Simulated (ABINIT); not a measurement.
BP (P6_3mc), treated twice.

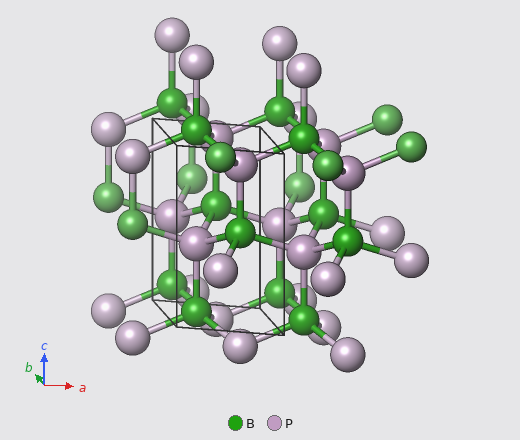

The structure (boron green, phosphorus pink). 2×2×1 cells are drawn. Some periodic images of atoms are drawn too.

```xyz
4
Lattice="3.1883 0.0000 0.0000 -1.5942 2.7612 0.0000 0.0000 0.0000 5.2901" Properties=species:S:1:pos:R:3 pbc="T T T"
B     1.5942    0.9204    2.6472
B     0.0000    1.8408    0.0022
P     1.5942    0.9204    4.6267
P     0.0000    1.8408    1.9816
```

The cell and positions are those that the Materials Project relaxed with its own functionals (PBE, PBE+U or r2SCAN), kept fixed. This is not the form that BP usually takes at ambient conditions.

The first (ABINIT, G0W0 on LDA, norm-conserving files, 6×6×4 mesh, 113 bands, screening to 125.2 eV, Godby-Needs plasmon pole) moved the gap on the mesh from 0.92 eV to 1.72 eV.

What gap does the second give (ABINIT, G0W0 on LDA, norm-conserving files, 6×6×4 mesh, 175 bands, screening to 170.3 eV, Godby-Needs plasmon pole)?

1.80 eV, that is +0.08 eV from the first. More bands and a higher cutoff deepen the correlation part, unequally for the two edges.

The 6×6×4 mesh is coarse for this cell, which bears on the long-range parts of exchange and screening.

Measured cost of this study's runs, whether or not they are used above (ABINIT, LDA, BP, 4 atoms, k-mesh 6×6×4, cutoff 34 Ha), all on 8 MPI ranks of Arm Neoverse V1, shared host:

| run | bands | screening cutoff | frequencies | wall time |
| --- | --- | --- | --- | --- |
| SCF | – | – | – | 4.6 s |
| states at fixed density | 861 | – | – | 68 s |
| screening | 113 | 4.6 Ha | plasmon pole | 47 s |
| G0W0 self-energy | 113 | 4.6 Ha | plasmon pole | 13 s |
| screening | 175 | 6.3 Ha | plasmon pole | 95 s |
| G0W0 self-energy | 175 | 6.3 Ha | plasmon pole | 48 s |

Each time is that of one step. Some steps read the files of earlier runs, which need not all be listed here.

[Paths, hosts, dates, memory and timing lines, banners, echoed tables and standing remarks are left out of the program output.]

[Logs are printed without paths, hosts, clocks, repeated set-up lines and the standing remarks that a program may print on its own settings, such as how far it seeks lower states.]

[Runs of the session that timed out or met a known fault of the program may be left out.]

[Hosts, paths, dates, database ids (printed as entryN), source tags and the programs' standing remarks are cut or masked in the printed files.]

[G0W0 gaps are taken among the corrected bands and points alone; a level outside them can change the order at an edge.]

[Where the unnamed code stands beside ABINIT at settings called matched, ABINIT's density can come from a denser mesh and the files from another edition; pairs whose starting gaps differed by over 0.03 eV were left out, so agreement reads better than it is.]
